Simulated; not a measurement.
# Al2Ru: other elements on the same sites

The structure type of Al2Ru is kept and its elements are changed: Ru → Si; Al → Si, Ru → Mo. Wanted are volume, gap and formation energy of each.

Method: DFT PBEsol, scalar-relativistic, plane waves, PAW.

## Step 1: The starting structure

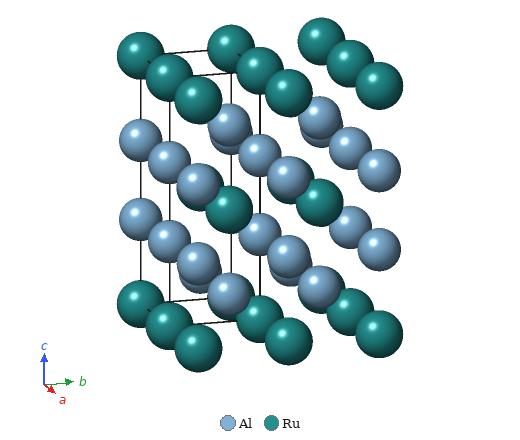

The starting structure, seen slightly off an axis (aluminium light blue, ruthenium teal). 2×2×1 cells are drawn. Atoms on the faces are drawn again on the opposite ones. The cell drawn here is the conventional one.

Coordinates:

```
CELL_PARAMETERS angstrom
-1.56068 1.56068 4.21155
1.56068 -1.56068 4.21155
1.56068 1.56068 -4.21155
ATOMIC_POSITIONS crystal
Al 0.65908 0.65908 0.00000
Al 0.34092 0.34092 0.00000
Ru 0.00000 0.00000 0.00000
```

It goes back to an entry of the Materials Project, which need not be the stable form.

It is the result of an earlier relaxation at this level (volume 13.68 Å³/atom; gap on the mesh: none (metal)).

## Step 2: Swap Ru → Si

Al2Si starts from the relaxed positions of Al2Ru, with all lengths scaled by 0.939, a guess from tabulated radii.

## Step 3: A first look at the start (Al2Si)

input.yaml reads:

```yaml
crystal:
  lattice:
    - [-1.4655605847, 1.4655605847, 3.954871683]
    - [1.4655605847, -1.4655605847, 3.954871683]
    - [1.4655605847, 1.4655605847, -3.954871683]
  atoms:
    - { symbol: Al, position: [0.6590760825, 0.6590760825, 0.0] }
    - { symbol: Al, position: [0.3409239175, 0.3409239175, 0.0] }
    - { symbol: Si, position: [0.0, 0.0, 0.0] }
basis:
  ecutwfc: 420
kpoints:
  mp_grid: { grid: [8, 8, 8] }
hamiltonian:
  xc: pbesol
scf:
  occupations: { method: gaussian, width: 0.1 }
output:
  forces: true
  stress: true
  eigenvalues: true
```

Command:

```bash
$ dft run input.yaml --threads 1 --pin off --max-ram 2560MiB --backend cpu --events-out ev --progress --plain --runs-dir out
```

Standard output (excerpt; [...] marks lines left out):

```text
Warning: RAYON_NUM_THREADS=1 ignored (pool sized by the plan → 1); use --threads N
[...]
Pseudopotentials: kind: paw
Pseudopotential: Al, paw, valence charge 3, recommended cutoff 420 eV (normal), Al.paw
Pseudopotential: Si, paw, valence charge 4, recommended cutoff 420 eV (normal), Si.paw
Functional definition: PBEsol
[...]
Crystal: 3 atoms, lattice volume = 33.978 Å³
Basis set: ecut = 420 eV, 657 PW (Γ), FFT grids on a1+a3, a2+a3, a3, exchange–correlation on 40×40×60 points (8 copies of the dense FFT grid, shifted against one another)
Bands: 9, of which v1, the nominal top of the filled ones, is band 5 counted from 1 (4 counted from 0)
Symmetry: 16 space group operations
[...]
SCF converged after 6 iterations
Free energy (F): -1668.455949 eV
[...]
E sigma→0 (E₀):  -1668.453499 eV
Entropy (-TS):   -0.004900 eV (-1.633 meV/atom)
Fermi energy:    13.041584 eV
[...]
--- Forces (eV/Å), atoms counted from 1 ---
  atom   1  Al    -0.00000000    -0.00000000     0.79735568
  atom   2  Al     0.00000000    -0.00000000    -0.79735568
  atom   3  Si     0.00000000     0.00000000     0.00000000
[...]
--- Stress (GPa, compression-positive) ---
       55.629175       0.000000       0.000000
        0.000000      55.629175       0.000000
        0.000000      -0.000000      54.276813
  P = ⅓ Tr σ = 55.1784 GPa (551.784 kbar)
--- Band table (eV; the first three rows and the last of 59) ---
  k-point 0: bands = ["-2.1008", "6.9603", "7.2009", "14.0959", "14.0959", "16.0560", "16.4859", "16.4859", "17.2292"]
[...]
```

Wall time 1.2 s (1 thread of Arm Neoverse V2, shared host); peak memory 0.28 GiB.

Read-out: pressure 55.2 GPa, largest force 0.80 eV/Å, gap on this mesh none (metal). Stress or forces are large, so a loose relaxation on a coarse mesh comes first.

## Step 4: A loose first relaxation (Al2Si)

Edit input.yaml of step 3 so:

```diff
@@ -12,3 +12,3 @@
 kpoints:
-  mp_grid: { grid: [8, 8, 8] }
+  mp_grid: { grid: [10, 10, 10] }
 hamiltonian:
@@ -21 +21,6 @@
   eigenvalues: true
+relax:
+  adjacent_minimum: "off"
+  f_tol: 0.05
+  max_steps: 60
+  cell: { stress_tol: 0.5 }
```

Command:

```bash
$ dft run input.yaml --threads 1 --pin off --max-ram 2560MiB --backend cpu --events-out ev --progress --plain --runs-dir out
```

Standard output:

```text
Warning: RAYON_NUM_THREADS=1 ignored (pool sized by the plan → 1); use --threads N
basis.fft_grid_basis auto: the FFT boxes are laid along the combinations [[1, 0, 1], [0, 1, 1], [0, 0, 1]] of the cell's own vectors, 2.931, 2.931 and 4.465 Å long. The dense box has 20×20×30 points. Along the cell's own vectors, as sized, it would have 30×30×30, 2.25 times as many. Of the 16 symmetry operations that the crystal satisfies within crystal.symmetry.tolerance (time reversal apart; of a slab, those that keep its plane) the dense box along the cell's own vectors carries 16, and the one as laid loses 12 of those. basis.fft_grid_basis: typed keeps the cell's own vectors: state it where this run's energies or levels are differenced outside the engine with another run's, or held beside a run that keeps those vectors.
Engine: dft, aarch64-unknown-linux-gnu
Pseudopotentials: kind: paw
Pseudopotential: Al, paw, valence charge 3, recommended cutoff 420 eV (normal), Al.paw
Pseudopotential: Si, paw, valence charge 4, recommended cutoff 420 eV (normal), Si.paw
Functional definition: PBEsol
  exchange = pbesol_x
  correlation = pbesol_c
Crystal: 3 atoms, lattice volume = 33.978 Å³
Basis set: ecut = 420 eV, 657 PW (Γ), FFT grids on a1+a3, a2+a3, a3, exchange–correlation on 40×40×60 points (8 copies of the dense FFT grid, shifted against one another)
Bands: 9, of which v1, the nominal top of the filled ones, is band 5 counted from 1 (4 counted from 0)
Symmetry: 16 space group operations
Space group: I4/mmm (ITA 139), of the structure as read, at distance tolerance 3.2e-5 Å
k-points: 102 of 1000
Non-local potential: Al, projectors of the file, l = 0: 2, l = 1: 2, l = 2: 1
Non-local potential: Si, projectors of the file, l = 0: 2, l = 1: 2, l = 2: 2
PAW form: soft (Blöchl's): semilocal exchange-correlation on the pseudo side does not see the compensation charge
PAW frozen core: Al, regenerated for the run's functional, and the local potential with it (the file was generated under x = pbe(κ = 0.804, μ = 0.2195149727645171), c = pbe(β = 0.06672455060314922))
PAW frozen core: Si, regenerated for the run's functional, and the local potential with it (the file was generated under x = pbe(κ = 0.804, μ = 0.2195149727645171), c = pbe(β = 0.06672455060314922))
PAW one-centre angular grid: Al, 110 points (default); XC on 64 Gauss nodes
PAW one-centre angular grid: Si, 110 points (default); XC on 64 Gauss nodes
Initial density: superposition of atomic densities (neutral atoms: chi_scale 0, normalization atom), corrected by the library's trained network
Initial wavefunctions: pseudopotential atomic-orbital guess
Functional: x = pbesol(κ = 0.804, μ = 0.12345679012345678), c = pbesol(β = 0.046)
SCF iter   1: F=—  HF=-1668.475224 eV  |F-HF|=—  |Δ(HF+E_count)|=         —  Δρ=2.75e-3  dr2=2.06e-3  ethr=1.77e-3  ⟨swp⟩=6.4  Hψ=7855  notcnv=0
preconditioner: auto → none  [metal: Δε(μ)=0.024 eV  Ē_g=9.805 eV  σ=0.100 eV  W_gap=0.13  n_scr=2 (ndim 8)  ℏωp=20.1 eV  f_vac=0.000  D(μ)=1.13/eV (n_scr^D=10)  sad-step TF]
SCF iter   2: F=—  HF=-1668.474727 eV  |F-HF|=—  |Δ(HF+E_count)|=   4.96e-4  Δρ=1.64e-3  dr2=7.41e-4  ethr=2.06e-5  ⟨swp⟩=1.1  Hψ=1766  notcnv=0
SCF iter   3: F=—  HF=-1668.474422 eV  |F-HF|=—  |Δ(HF+E_count)|=   3.05e-4  Δρ=1.06e-4  dr2=9.29e-6  ethr=7.41e-6  ⟨swp⟩=1.7  Hψ=1167  notcnv=0
SCF iter   4: F=—  HF=-1668.474391 eV  |F-HF|=—  |Δ(HF+E_count)|=   3.14e-5  Δρ=5.85e-5  dr2=3.46e-6  ethr=9.29e-8  ⟨swp⟩=2.1  Hψ=1285  notcnv=0
SCF iter   5: F=—  HF=-1668.474390 eV  |F-HF|=—  |Δ(HF+E_count)|=   8.83e-7  Δρ=2.29e-5  dr2=4.99e-7  ethr=3.46e-8  ⟨swp⟩=1.5  Hψ=1107  notcnv=0
SCF iter   6: F=-1668.474390 eV  HF=-1668.474390 eV  |F-HF|=1.94e-8  |Δ(HF+E_count)|=   1.40e-7  Δρ=5.09e-6  dr2=2.30e-8  ethr=1.00e-9  ⟨swp⟩=5.3  Hψ=3833  notcnv=0
SCF 1 converged in 6 iterations: F = -1668.474390 eV  dr2 = 2.30e-8
relax step   1: F+E_penalty+E_count = -1668.47438984 eV  Δ(F+E_penalty+E_count) = +0.000e0 eV  max|allowed force component| = 7.896e-1 eV/Å  Δτ_max = 0.0000 Å  P = +55.374 GPa  Ω = 33.978 Å³  (6 SCF iters, dr2 threshold 1.00e-7 eV, accepted)
Crystal: 3 atoms, lattice volume = 38.832 Å³
Basis set: ecut = 420 eV, 769 PW (Γ), FFT grids on a1+a3, a2+a3, a3, exchange–correlation on 40×40×60 points (8 copies of the dense FFT grid, shifted against one another)
Initial density: handed on by an earlier stage of this run
Initial wavefunctions: those handed on with the density
iter 1 solved again at ethr=1.14e-4 eV; its pass at ethr=3.10e-3 eV (dr2=1.14e-2 eV) is discarded
SCF iter   1: F=—  HF=-1669.659772 eV  |F-HF|=—  |Δ(HF+E_count)|=         —  Δρ=5.32e-3  dr2=1.14e-2  ethr=1.14e-4  ⟨swp⟩=1.0  Hψ=8304  notcnv=0
preconditioner: auto → none  [metal: Δε(μ)=0.030 eV  Ē_g=9.024 eV  σ=0.100 eV  W_gap=0.16  n_scr=2 (ndim 8)  ℏωp=18.8 eV  f_vac=0.000  D(μ)=0.76/eV (n_scr^D=2)]
SCF iter   2: F=—  HF=-1669.649933 eV  |F-HF|=—  |Δ(HF+E_count)|=   9.84e-3  Δρ=2.51e-3  dr2=2.38e-3  ethr=1.14e-4  ⟨swp⟩=1.0  Hψ=923  notcnv=0
SCF iter   3: F=—  HF=-1669.647564 eV  |F-HF|=—  |Δ(HF+E_count)|=   2.37e-3  Δρ=1.09e-3  dr2=1.72e-3  ethr=2.38e-5  ⟨swp⟩=2.1  Hψ=1340  notcnv=0
SCF iter   4: F=—  HF=-1669.647024 eV  |F-HF|=—  |Δ(HF+E_count)|=   5.41e-4  Δρ=7.22e-5  dr2=1.31e-6  ethr=1.72e-5  ⟨swp⟩=2.4  Hψ=1289  notcnv=0
SCF iter   5: F=—  HF=-1669.646998 eV  |F-HF|=—  |Δ(HF+E_count)|=   2.52e-5  Δρ=1.29e-5  dr2=4.26e-8  ethr=3.00e-9  ⟨swp⟩=6.2  Hψ=5650  notcnv=0
SCF iter   6: F=-1669.646998 eV  HF=-1669.646998 eV  |F-HF|=3.89e-10  |Δ(HF+E_count)|=   4.27e-9  Δρ=1.47e-6  dr2=8.92e-10  ethr=4.26e-10  ⟨swp⟩=2.0  Hψ=3114  notcnv=0
SCF 2 converged in 6 iterations: F = -1669.646998 eV  dr2 = 8.92e-10
relax step   2: F+E_penalty+E_count = -1669.64699842 eV  Δ(F+E_penalty+E_count) = -1.173e0 eV  max|allowed force component| = 4.323e-1 eV/Å  Δτ_max = 0.0002 Å  P = +24.570 GPa  Ω = 38.832 Å³  energy of the carried Pulay correction = -1.739e-3 eV  (6 SCF iters, dr2 threshold 3.00e-7 eV, accepted)
Crystal: 3 atoms, lattice volume = 43.776 Å³
Basis set: ecut = 420 eV, 851 PW (Γ), FFT grids on a1+a3, a2+a3, a3, exchange–correlation on 40×40×60 points (8 copies of the dense FFT grid, shifted against one another)
iter 1 solved again at ethr=8.39e-5 eV; its pass at ethr=3.10e-3 eV (dr2=8.39e-3 eV) is discarded
SCF iter   1: F=—  HF=-1670.118388 eV  |F-HF|=—  |Δ(HF+E_count)|=         —  Δρ=3.78e-3  dr2=8.34e-3  ethr=8.39e-5  ⟨swp⟩=1.0  Hψ=8237  notcnv=0
preconditioner: auto → Kerker (q_TF=auto, 2.133 Å⁻¹)  [metal: Δε(μ)=0.030 eV  Ē_g=8.353 eV  σ=0.100 eV  W_gap=0.16  n_scr=10 (ndim 8)  ℏωp=17.7 eV  f_vac=0.000  D(μ)=1.11/eV (n_scr^D=10)]
SCF iter   2: F=—  HF=-1670.113142 eV  |F-HF|=—  |Δ(HF+E_count)|=   5.25e-3  Δρ=2.44e-3  dr2=3.36e-3  ethr=8.34e-5  ⟨swp⟩=1.0  Hψ=918  notcnv=0
SCF iter   3: F=—  HF=-1670.110641 eV  |F-HF|=—  |Δ(HF+E_count)|=   2.50e-3  Δρ=3.62e-4  dr2=6.08e-5  ethr=3.36e-5  ⟨swp⟩=2.0  Hψ=1285  notcnv=0
SCF iter   4: F=—  HF=-1670.110626 eV  |F-HF|=—  |Δ(HF+E_count)|=   1.42e-5  Δρ=2.35e-5  dr2=3.31e-7  ethr=6.08e-7  ⟨swp⟩=2.0  Hψ=1365  notcnv=0
SCF iter   5: F=-1670.110626 eV  HF=-1670.110626 eV  |F-HF|=5.62e-9  |Δ(HF+E_count)|=   1.31e-7  Δρ=3.77e-6  dr2=8.91e-9  ethr=3.00e-9  ⟨swp⟩=4.9  Hψ=4559  notcnv=0
SCF 3 converged in 5 iterations: F = -1670.110626 eV  dr2 = 8.91e-9
relax step   3: F+E_penalty+E_count = -1670.11062629 eV  Δ(F+E_penalty+E_count) = -4.636e-1 eV  max|allowed force component| = 1.772e-1 eV/Å  Δτ_max = 0.0053 Å  P = +6.632 GPa  Ω = 43.776 Å³  energy of the carried Pulay correction = -3.290e-3 eV  (5 SCF iters, dr2 threshold 3.00e-7 eV, accepted)
[... 10 lines left out ...]
relax step   4: F+E_penalty+E_count = -1670.17192868 eV  Δ(F+E_penalty+E_count) = -6.130e-2 eV  max|allowed force component| = 7.000e-2 eV/Å  Δτ_max = 0.0072 Å  P = +1.464 GPa  Ω = 45.945 Å³  energy of the carried Pulay correction = -3.910e-3 eV  (5 SCF iters, dr2 threshold 3.00e-7 eV, accepted)
[... 9 lines left out ...]
relax step   5: F+E_penalty+E_count = -1670.18612392 eV  Δ(F+E_penalty+E_count) = -1.420e-2 eV  max|allowed force component| = 7.707e-2 eV/Å  Δτ_max = 0.0045 Å  P = +0.478 GPa  Ω = 46.444 Å³  energy of the carried Pulay correction = -4.049e-3 eV  (4 SCF iters, dr2 threshold 3.00e-7 eV, accepted)
[... 10 lines left out ...]
relax step   6: F+E_penalty+E_count = -1670.19101043 eV  Δ(F+E_penalty+E_count) = -4.887e-3 eV  max|allowed force component| = 6.899e-2 eV/Å  Δτ_max = 0.0173 Å  P = +0.083 GPa  Ω = 46.688 Å³  energy of the carried Pulay correction = -4.115e-3 eV  (5 SCF iters, dr2 threshold 3.00e-7 eV, accepted)
[... 9 lines left out ...]
relax step   7: F+E_penalty+E_count = -1670.19209007 eV  Δ(F+E_penalty+E_count) = -1.080e-3 eV  max|allowed force component| = 1.463e-2 eV/Å  Δτ_max = 0.0013 Å  P = -0.006 GPa  Ω = 46.792 Å³  energy of the carried Pulay correction = -4.144e-3 eV  (4 SCF iters, dr2 threshold 2.97e-7 eV, accepted)
[... 10 lines left out ...]
relax step   8: F+E_penalty+E_count = -1670.21889242 eV  Δ(F+E_penalty+E_count) = -2.680e-2 eV  max|allowed force component| = 1.731e-2 eV/Å  Δτ_max = 0.0000 Å  P = +0.501 GPa  Ω = 46.792 Å³  stress off target by 5.50e-1 GPa  SCF on the basis re-selected at this cell (its energy is not comparable with the rows above)  (5 SCF iters)
[... 9 lines left out ...]
relax step   9: F+E_penalty+E_count = -1670.21919488 eV  Δ(F+E_penalty+E_count) = -3.025e-4 eV  max|allowed force component| = 4.658e-3 eV/Å  Δτ_max = 0.0014 Å  P = -0.094 GPa  Ω = 47.136 Å³  energy of the carried Pulay correction = -1.199e-4 eV  (3 SCF iters, dr2 threshold 3.00e-7 eV, accepted)
iter 1 solved again at ethr=1.66e-8 eV; its pass at ethr=3.10e-3 eV (dr2=1.66e-6 eV) is discarded
SCF iter   1: F=—  HF=-1670.219325 eV  |F-HF|=—  |Δ(HF+E_count)|=         —  Δρ=2.01e-5  dr2=2.02e-7  ethr=1.66e-8  ⟨swp⟩=3.0  Hψ=9943  notcnv=0
preconditioner: auto → Kerker (q_TF=auto, 2.107 Å⁻¹)  [metal: Δε(μ)=0.008 eV  Ē_g=7.959 eV  σ=0.100 eV  W_gap=0.04  n_scr=10 (ndim 8)  ℏωp=17.1 eV  f_vac=0.000  D(μ)=1.02/eV (n_scr^D=2)]
SCF iter   2: F=—  HF=-1670.219318 eV  |F-HF|=—  |Δ(HF+E_count)|=   6.90e-6  Δρ=1.26e-5  dr2=8.32e-8  ethr=2.02e-9  ⟨swp⟩=1.1  Hψ=941  notcnv=0
SCF iter   3: F=-1670.219318 eV  HF=-1670.219318 eV  |F-HF|=4.56e-10  |Δ(HF+E_count)|=   4.59e-8  Δρ=1.09e-6  dr2=5.43e-10  ethr=3.00e-11  ⟨swp⟩=3.2  Hψ=3967  notcnv=0
SCF 10 converged in 3 iterations: F = -1670.219318 eV  dr2 = 5.43e-10
relax step  10: F+E_penalty+E_count = -1670.21931837 eV  Δ(F+E_penalty+E_count) = -1.235e-4 eV  max|allowed force component| = 4.725e-3 eV/Å  Δτ_max = 0.0000 Å  P = -0.092 GPa  Ω = 47.136 Å³  stress off target by 1.75e-1 GPa  SCF on the basis re-selected at this cell (its energy is not comparable with the rows above)  (3 SCF iters)
basis re-selected at this cell: Δ(F+E_penalty+E_count) = -1.235e-4 eV, ΔP = +0.002 GPa vs the last step (what re-selecting the basis moved, of the pressure what is left beyond the Pulay correction that the steps carried, after the strain that the cell walked since its last selection, with what the two solves' SCF thresholds leave and, on support functions, any second-order correction that the steps lacked; it is no measure of the basis error at this ecutwfc). This SCF's stress stands 1.75e-1 GPa from its target on what of the cell is left free (relax.cell.stress_tol is 5.00e-1 GPa) and its largest allowed force component is 4.72e-3 eV/Å (relax.f_tol is 5.00e-2 eV/Å): within both
SCF converged after 3 iterations
Free energy (F): -1670.219318 eV
Harris-Foulkes:  -1670.219318 eV  (|F-HF|=4.56e-10)
Internal energy: -1670.214210 eV  (E = F + TS)
E sigma→0 (E₀):  -1670.216764 eV
Entropy (-TS):   -0.005108 eV (-1.703 meV/atom)
Fermi energy:    8.719223 eV
--- Per-component energies (eV) ---
  E_band       = 38.418073
  E_kinetic    = 87.154738
  E_local      = 14.144327  (includes V_loc(G=0)·N_el)
  E_nonlocal   = 46.455371
  E_hartree    = 3.229428
  E_xc         = -134.599981
  E_vxc        = -106.546457  (∫ρ·V_xc dr)
  E_paw        = -1407.880255  (= ΣΔE_a)
  E_vpaw       = -9.248714  (= ΣTr[D̂ρ^β])
  E_aug_tail   = 0.000002  (compensation charges beyond the density's cutoff)
  E_ewald      = -278.787679
  E_core_change = 0.069839  (= ΣΔE_core)
  E_smearing   = -0.005108  (= −TS)
  E_closure    = -0.000000  (closes the sum)
  Σ components = -1670.219318   (vs F -1670.219318, Δ=0.00e0)
--- Forces (eV/Å), atoms counted from 1 ---
  atom   1  Al     0.00000000     0.00000000     0.00472492
  atom   2  Al    -0.00000000     0.00000000    -0.00472492
  atom   3  Si     0.00000000     0.00000000     0.00000000
  max |Σ_I F_I| component: 3.12e-17 eV/Å
--- Stress (GPa, compression-positive) ---
       -0.175344       0.000000       0.000000
        0.000000      -0.175344       0.000000
       -0.000000      -0.000000       0.074983
  P = ⅓ Tr σ = -0.0919 GPa (-0.919 kbar)
--- Band table (eV; the first three rows and the last of 102) ---
  k-point 0: bands = ["-3.6014", "4.9909", "5.2153", "9.0614", "9.0614", "10.6081", "10.7265", "10.7265", "12.4803"]
  k-point 1: bands = ["-3.3532", "5.1628", "5.4540", "7.6054", "8.0595", "9.4194", "9.5621", "12.4374", "13.9428"]
  k-point 2: bands = ["-2.6134", "5.5367", "5.9899", "6.1688", "6.6195", "7.8484", "8.3582", "11.9869", "15.2357"]
  k-point 101: bands = ["-1.9866", "-0.6655", "7.7726", "7.7726", "9.1006", "10.4560", "14.2726", "15.5510", "15.5510"]
--- Relaxed structure (8 steps of the walk, 8 accepted, 2 SCFs on fresh bases) ---
  F+E_penalty+E_count = -1670.21931837 eV   max|allowed force component| = 4.725e-3 eV/Å   (the final SCF, on the basis selected at the relaxed cell)
  cell:  # Å, volume = 47.1362 Å³
    - [-1.7029668279229984, 1.7029668279229984, 4.0633343807188105]
    - [1.7029668279229984, -1.7029668279229984, 4.0633343807188105]
    - [1.7029668279229984, 1.7029668279229984, -4.0633343807188105]
  atoms:
    - { symbol: Al, position: [0.6630634673012311, 0.6630634673012311, 3.1701639540630786e-34] }
    - { symbol: Al, position: [0.3369365326987687, 0.3369365326987687, 1.5382102256391168e-34] }
    - { symbol: Si, position: [-5.482869025288194e-20, -5.482869025288191e-20, 2.327096524558798e-35] }
```

Wall time 22 s (1 thread of Arm Neoverse V2, shared host); peak memory 0.34 GiB.

Relaxation path:

| step | E - E(step 1) (eV/cell) | largest force component (eV/Å) | pressure (GPa) | volume (Å³) |
| --- | --- | --- | --- | --- |
| 1 | 0.0000 | 0.7896 | 55.37 | 33.98 |
| 2 | -1.1726 | 0.4323 | 24.57 | 38.83 |
| 3 | -1.6362 | 0.1772 | 6.63 | 43.78 |
| 4 | -1.6975 | 0.0700 | 1.46 | 45.94 |
| 5 | -1.7117 | 0.0771 | 0.48 | 46.44 |
| 6 | -1.7166 | 0.0690 | 0.08 | 46.69 |
| 7 | -1.7177 | 0.0146 | -0.01 | 46.79 |
| 8 | -1.7445 | 0.0173 | 0.50 | 46.79 |
| 9 | -1.7448 | 0.0047 | -0.09 | 47.14 |
| 10 | -1.7449 | 0.0047 | -0.09 | 47.14 |

Step 1 is the start. Steps 8, 10 each repeat the geometry before them on a plane-wave basis chosen anew, so the energy can jump there without any move.

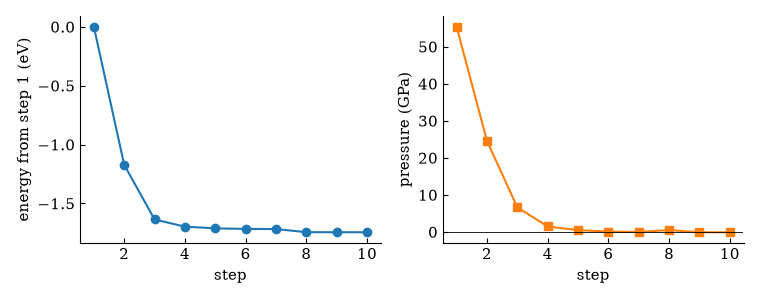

Energy and pressure along the relaxation.

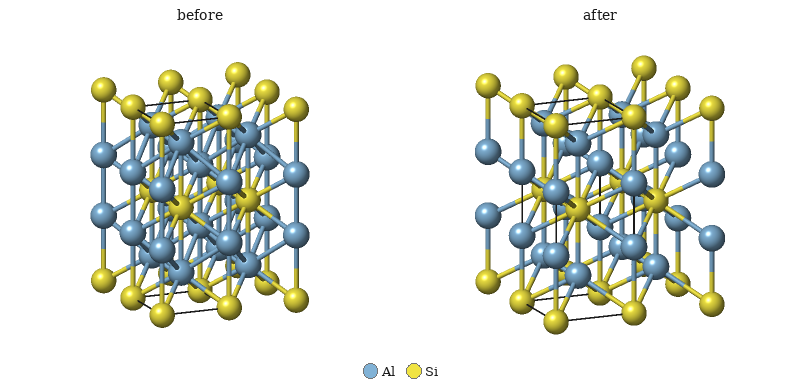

Before and after, at one scale.

Lengths and angles in the start's conventional setting:

|  | before | after | change |
| --- | --- | --- | --- |
| a (Å) | 2.931 | 3.406 | +16.2 % |
| b (Å) | 2.931 | 3.406 | +16.2 % |
| c (Å) | 7.910 | 8.127 | +2.7 % |
| volume (Å³/atom) | 11.33 | 15.71 | +38.7 % |
| shortest distance (Å) | 2.425 | 2.650 | +9.3 % |
| space group (0.01 Å) | I4/mmm | I4/mmm | same |

The run keeps the 16 symmetry operations of the start, so it could not have lowered the symmetry.

(Part 1 of 4 ends here.)
